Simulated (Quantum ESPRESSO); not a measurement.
**Run report: AlCu, band-structure run (part 1 of 2)**

AlCu (2 atoms in the cell), computed with Kohn-Sham DFT of a periodic cell, PBEsol, GBRV 1.5 PBEsol, no spin polarisation (Quantum ESPRESSO 7.5).

The structure derives from a Materials Project entry.

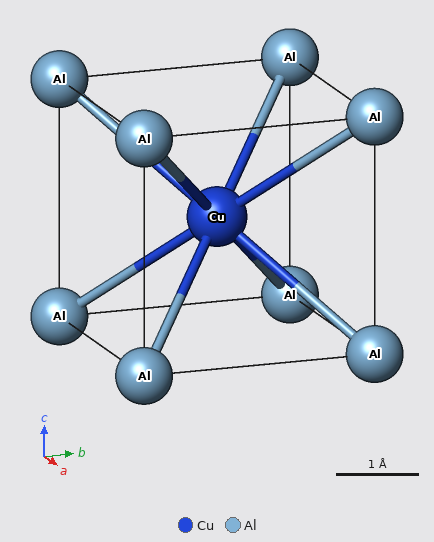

Fig. 1: The structure (ball-and-stick view of the cell of the calculation, seen slightly off an axis). An atom can appear more than once, as a periodic image.

Input file:
```
&CONTROL
  calculation = 'scf'
  prefix = 'pwscf'
  outdir = './tmp'
  pseudo_dir = './pseudo'
  tprnfor = .true.
  tstress = .true.
  disk_io = 'low'
/
&SYSTEM
  ibrav = 0
  nat = 2
  ntyp = 2
  ecutwfc = 56
  ecutrho = 448
  nbnd = 18
  occupations = 'smearing'
  smearing = 'fd'
  degauss = 0.00367493
/
&ELECTRONS
  conv_thr = 4d-10
  electron_maxstep = 120
  mixing_beta = 0.5
/
ATOMIC_SPECIES
Cu    63.5460 cu_pbesol_v1.2.uspp.F.UPF
Al    26.9815 al_pbesol_v1.uspp.F.UPF
CELL_PARAMETERS angstrom
   2.9975090000    0.0000000000    0.0000000000
   0.0000000000    2.9975090000    0.0000000000
   0.0000000000    0.0000000000    2.9975090000
ATOMIC_POSITIONS crystal
Cu     0.5000000000    0.5000000000    0.5000000000
Al     0.0000000000    0.0000000000    0.0000000000
K_POINTS automatic
9 9 9 0 0 0
```

File bands.in:
```
&CONTROL
  calculation = 'bands'
  prefix = 'pwscf'
  outdir = './tmp'
  pseudo_dir = './pseudo'
  disk_io = 'low'
  verbosity = 'high'
/
&SYSTEM
  ibrav = 0
  nat = 2
  ntyp = 2
  ecutwfc = 56
  ecutrho = 448
  nbnd = 18
  occupations = 'smearing'
  smearing = 'fd'
  degauss = 0.00367493
/
&ELECTRONS
  conv_thr = 1d-08
  electron_maxstep = 120
  mixing_beta = 0.5
  diago_full_acc = .true.
  startingwfc = 'random'
/
ATOMIC_SPECIES
Cu    63.5460 cu_pbesol_v1.2.uspp.F.UPF
Al    26.9815 al_pbesol_v1.uspp.F.UPF
CELL_PARAMETERS angstrom
   2.9975090000    0.0000000000    0.0000000000
   0.0000000000    2.9975090000    0.0000000000
   0.0000000000    0.0000000000    2.9975090000
ATOMIC_POSITIONS crystal
Cu     0.5000000000    0.5000000000    0.5000000000
Al     0.0000000000    0.0000000000    0.0000000000
K_POINTS crystal
60
 0.0000000000  0.0000000000  0.0000000000 1
 0.0000000000  0.0714285714  0.0000000000 1
 0.0000000000  0.1428571429  0.0000000000 1
 0.0000000000  0.2142857143  0.0000000000 1
 0.0000000000  0.2857142857  0.0000000000 1
 0.0000000000  0.3571428571  0.0000000000 1
 0.0000000000  0.4285714286  0.0000000000 1
 0.0000000000  0.5000000000  0.0000000000 1
 0.0714285714  0.5000000000  0.0000000000 1
 0.1428571429  0.5000000000  0.0000000000 1
 0.2142857143  0.5000000000  0.0000000000 1
 0.2857142857  0.5000000000  0.0000000000 1
 0.3571428571  0.5000000000  0.0000000000 1
 0.4285714286  0.5000000000  0.0000000000 1
 0.5000000000  0.5000000000  0.0000000000 1
 0.4545454545  0.4545454545  0.0000000000 1
 0.4090909091  0.4090909091  0.0000000000 1
 0.3636363636  0.3636363636  0.0000000000 1
 0.3181818182  0.3181818182  0.0000000000 1
 0.2727272727  0.2727272727  0.0000000000 1
 0.2272727273  0.2272727273  0.0000000000 1
 0.1818181818  0.1818181818  0.0000000000 1
 0.1363636364  0.1363636364  0.0000000000 1
 0.0909090909  0.0909090909  0.0000000000 1
 0.0454545455  0.0454545455  0.0000000000 1
 0.0000000000  0.0000000000  0.0000000000 1
 0.0357142857  0.0357142857  0.0357142857 1
 0.0714285714  0.0714285714  0.0714285714 1
 0.1071428571  0.1071428571  0.1071428571 1
 0.1428571429  0.1428571429  0.1428571429 1
 0.1785714286  0.1785714286  0.1785714286 1
 0.2142857143  0.2142857143  0.2142857143 1
 0.2500000000  0.2500000000  0.2500000000 1
 0.2857142857  0.2857142857  0.2857142857 1
 0.3214285714  0.3214285714  0.3214285714 1
 0.3571428571  0.3571428571  0.3571428571 1
 0.3928571429  0.3928571429  0.3928571429 1
 0.4285714286  0.4285714286  0.4285714286 1
 0.4642857143  0.4642857143  0.4642857143 1
 0.5000000000  0.5000000000  0.5000000000 1
 0.4545454545  0.5000000000  0.4545454545 1
 0.4090909091  0.5000000000  0.4090909091 1
 0.3636363636  0.5000000000  0.3636363636 1
 0.3181818182  0.5000000000  0.3181818182 1
 0.2727272727  0.5000000000  0.2727272727 1
 0.2272727273  0.5000000000  0.2272727273 1
 0.1818181818  0.5000000000  0.1818181818 1
 0.1363636364  0.5000000000  0.1363636364 1
 0.0909090909  0.5000000000  0.0909090909 1
 0.0454545455  0.5000000000  0.0454545455 1
 0.0000000000  0.5000000000  0.0000000000 1
 0.5000000000  0.5000000000  0.0000000000 1
 0.5000000000  0.5000000000  0.0625000000 1
 0.5000000000  0.5000000000  0.1250000000 1
 0.5000000000  0.5000000000  0.1875000000 1
 0.5000000000  0.5000000000  0.2500000000 1
 0.5000000000  0.5000000000  0.3125000000 1
 0.5000000000  0.5000000000  0.3750000000 1
 0.5000000000  0.5000000000  0.4375000000 1
 0.5000000000  0.5000000000  0.5000000000 1
```

Launched with:
```bash
OMP_NUM_THREADS=1 mpirun -n 2 pw.x -nk 2 -in pw.in > pw.out
OMP_NUM_THREADS=1 mpirun -n 2 pw.x -nk 2 -in bands.in > bands.out
```

What the program printed:
```
This program is part of the open-source Quantum ESPRESSO suite
     for quantum simulation of materials; please cite
         "P. Giannozzi et al., J. Phys.:Condens. Matter 21 395502 (2009);
         "P. Giannozzi et al., J. Phys.:Condens. Matter 29 465901 (2017);
         "P. Giannozzi et al., J. Chem. Phys. 152 154105 (2020);
          URL
     in publications or presentations arising from this work. More details at

     Message from routine setup:
     using ibrav=0 with symmetry is DISCOURAGED, use correct ibrav instead

     K-points division:     npool     =       2
     Subspace diagonalization in iterative solution of the eigenvalue problem:
     a serial algorithm will be used

     G-vector sticks info
     --------------------
     sticks:   dense  smooth     PW     G-vecs:    dense   smooth      PW
     Sum        1137     577    177                29039    10395    1791

     Using Slab Decomposition

     bravais-lattice index     =            0
     lattice parameter (alat)  =       5.6645  a.u.
     unit-cell volume          =     181.7515 (a.u.)^3
     number of atoms/cell      =            2
     number of atomic types    =            2
     number of electrons       =        22.00
     number of Kohn-Sham states=           18
     kinetic-energy cutoff     =      56.0000  Ry
     charge density cutoff     =     448.0000  Ry
     scf convergence threshold =      4.0E-10
     mixing beta               =       0.5000
     number of iterations used =            8  plain     mixing
     Exchange-correlation= SLA  PW   PSX  PSC
                           (   1   4  10   8   0   0   0)

     celldm(1)=   5.664471  celldm(2)=   0.000000  celldm(3)=   0.000000
     celldm(4)=   0.000000  celldm(5)=   0.000000  celldm(6)=   0.000000

     crystal axes: (cart. coord. in units of alat)
               a(1) = (   1.000000   0.000000   0.000000 )
               a(2) = (   0.000000   1.000000   0.000000 )
               a(3) = (   0.000000   0.000000   1.000000 )

     reciprocal axes: (cart. coord. in units 2 pi/alat)
               b(1) = (  1.000000  0.000000  0.000000 )
               b(2) = (  0.000000  1.000000  0.000000 )
               b(3) = (  0.000000  0.000000  1.000000 )

     PseudoPot. # 1 for Cu read from file:
     cu_pbesol_v1.2.uspp.F.UPF
     Pseudo is Ultrasoft + core correction, Zval = 19.0
     Generated by new atomic code, or converted to UPF format
     Using radial grid of  867 points,  6 beta functions with:
                l(1) =   0
                l(2) =   0
                l(3) =   1
                l(4) =   1
                l(5) =   2
                l(6) =   2
     Q(r) pseudized with  8 coefficients,  rinner =    1.150   1.150   1.150
                                                       1.150   1.150

     PseudoPot. # 2 for Al read from file:
     al_pbesol_v1.uspp.F.UPF
     Pseudo is Ultrasoft + core correction, Zval =  3.0
     Generated by new atomic code, or converted to UPF format
     Using radial grid of  893 points,  3 beta functions with:
                l(1) =   0
                l(2) =   1
                l(3) =   2
     Q(r) pseudized with  8 coefficients,  rinner =    0.900   0.900   0.900
                                                       0.900   0.900

     atomic species   valence    mass     pseudopotential
     Cu               19.00    63.54600     Cu( 1.00)
     Al                3.00    26.98150     Al( 1.00)

     48 Sym. Ops., with inversion, found

   Cartesian axes

     site n.     atom                  positions (alat units)
         1        Cu     tau(   1) = (   0.5000000   0.5000000   0.5000000  )
         2        Al     tau(   2) = (   0.0000000   0.0000000   0.0000000  )

     number of k points=    35  Fermi-Dirac smearing, width (Ry)=  0.0037
                       cart. coord. in units 2pi/alat
        k(    1) = (   0.0000000   0.0000000   0.0000000), wk =   0.0027435
        k(    2) = (   0.0000000   0.0000000   0.1111111), wk =   0.0164609
        k(    3) = (   0.0000000   0.0000000   0.2222222), wk =   0.0164609
        k(    4) = (   0.0000000   0.0000000   0.3333333), wk =   0.0164609
        k(    5) = (   0.0000000   0.0000000   0.4444444), wk =   0.0164609
        k(    6) = (   0.0000000   0.1111111   0.1111111), wk =   0.0329218
        k(    7) = (   0.0000000   0.1111111   0.2222222), wk =   0.0658436
        k(    8) = (   0.0000000   0.1111111   0.3333333), wk =   0.0658436
        k(    9) = (   0.0000000   0.1111111   0.4444444), wk =   0.0658436
        k(   10) = (   0.0000000   0.2222222   0.2222222), wk =   0.0329218
        k(   11) = (   0.0000000   0.2222222   0.3333333), wk =   0.0658436
        k(   12) = (   0.0000000   0.2222222   0.4444444), wk =   0.0658436
        k(   13) = (   0.0000000   0.3333333   0.3333333), wk =   0.0329218
        k(   14) = (   0.0000000   0.3333333   0.4444444), wk =   0.0658436
        k(   15) = (   0.0000000   0.4444444   0.4444444), wk =   0.0329218
        k(   16) = (   0.1111111   0.1111111   0.1111111), wk =   0.0219479
        k(   17) = (   0.1111111   0.1111111   0.2222222), wk =   0.0658436
        k(   18) = (   0.1111111   0.1111111   0.3333333), wk =   0.0658436
        k(   19) = (   0.1111111   0.1111111   0.4444444), wk =   0.0658436
        k(   20) = (   0.1111111   0.2222222   0.2222222), wk =   0.0658436
        k(   21) = (   0.1111111   0.2222222   0.3333333), wk =   0.1316872
        k(   22) = (   0.1111111   0.2222222   0.4444444), wk =   0.1316872
        k(   23) = (   0.1111111   0.3333333   0.3333333), wk =   0.0658436
        k(   24) = (   0.1111111   0.3333333   0.4444444), wk =   0.1316872
        k(   25) = (   0.1111111   0.4444444   0.4444444), wk =   0.0658436
        k(   26) = (   0.2222222   0.2222222   0.2222222), wk =   0.0219479
        k(   27) = (   0.2222222   0.2222222   0.3333333), wk =   0.0658436
        k(   28) = (   0.2222222   0.2222222   0.4444444), wk =   0.0658436
        k(   29) = (   0.2222222   0.3333333   0.3333333), wk =   0.0658436
        k(   30) = (   0.2222222   0.3333333   0.4444444), wk =   0.1316872
        k(   31) = (   0.2222222   0.4444444   0.4444444), wk =   0.0658436
        k(   32) = (   0.3333333   0.3333333   0.3333333), wk =   0.0219479
        k(   33) = (   0.3333333   0.3333333   0.4444444), wk =   0.0658436
        k(   34) = (   0.3333333   0.4444444   0.4444444), wk =   0.0658436
        k(   35) = (   0.4444444   0.4444444   0.4444444), wk =   0.0219479

     Dense  grid:    29039 G-vectors     FFT dimensions: (  40,  40,  40)

     Smooth grid:    10395 G-vectors     FFT dimensions: (  27,  27,  27)

     Initial potential from superposition of free atoms

     starting charge      20.9976, renormalised to      22.0000
     Starting wfcs are   17 randomized atomic wfcs +    1 random wfcs

     Self-consistent Calculation

     iteration #  1     ecut=    56.00 Ry     beta= 0.50
     Davidson diagonalization with overlap
     ethr =  1.00E-02,  avg # of iterations =  6.0

     total energy              =    -404.80984286 Ry
     estimated scf accuracy    <       9.05818336 Ry

     iteration #  2     ecut=    56.00 Ry     beta= 0.50
     Davidson diagonalization with overlap
     ethr =  1.00E-02,  avg # of iterations =  3.0

     total energy              =    -409.77823392 Ry
     estimated scf accuracy    <      12.41429310 Ry

     iteration #  3     ecut=    56.00 Ry     beta= 0.50
     Davidson diagonalization with overlap
     ethr =  1.00E-02,  avg # of iterations =  2.0

     total energy              =    -410.29899671 Ry
     estimated scf accuracy    <       2.08083605 Ry

     iteration #  4     ecut=    56.00 Ry     beta= 0.50
     Davidson diagonalization with overlap
     ethr =  9.46E-03,  avg # of iterations =  1.0

     total energy              =    -410.31032425 Ry
     estimated scf accuracy    <       0.79492327 Ry

     iteration #  5     ecut=    56.00 Ry     beta= 0.50
     Davidson diagonalization with overlap
     ethr =  3.61E-03,  avg # of iterations =  1.0

     total energy              =    -410.10281606 Ry
     estimated scf accuracy    <       0.69677052 Ry

     iteration #  6     ecut=    56.00 Ry     beta= 0.50
     Davidson diagonalization with overlap
     ethr =  3.17E-03,  avg # of iterations =  1.8

     total energy              =    -410.19297762 Ry
     estimated scf accuracy    <       0.00553719 Ry

     iteration #  7     ecut=    56.00 Ry     beta= 0.50
     Davidson diagonalization with overlap
     ethr =  2.52E-05,  avg # of iterations =  4.8

     total energy              =    -410.19898713 Ry
     estimated scf accuracy    <       0.03280176 Ry

     iteration #  8     ecut=    56.00 Ry     beta= 0.50
     Davidson diagonalization with overlap
     ethr =  2.52E-05,  avg # of iterations =  1.0

     total energy              =    -410.19473876 Ry
     estimated scf accuracy    <       0.01009928 Ry

     iteration #  9     ecut=    56.00 Ry     beta= 0.50
     Davidson diagonalization with overlap
     ethr =  2.52E-05,  avg # of iterations =  2.5

     total energy              =    -410.19968637 Ry
     estimated scf accuracy    <       0.00669307 Ry

     iteration # 10     ecut=    56.00 Ry     beta= 0.50
     Davidson diagonalization with overlap
     ethr =  2.52E-05,  avg # of iterations =  1.0

     total energy              =    -410.19702328 Ry
     estimated scf accuracy    <       0.01056486 Ry

     iteration # 11     ecut=    56.00 Ry     beta= 0.50
     Davidson diagonalization with overlap
     ethr =  2.52E-05,  avg # of iterations =  1.6

     total energy              =    -410.19819281 Ry
     estimated scf accuracy    <       0.00008546 Ry

     iteration # 12     ecut=    56.00 Ry     beta= 0.50
     Davidson diagonalization with overlap
     ethr =  3.88E-07,  avg # of iterations =  2.3
```

Cost: the PBEsol band structure behind this (2 atoms in its input) took 14 s on 2 MPI ranks of Intel Xeon 6975P-C (Granite Rapids). The host was shared with other jobs.
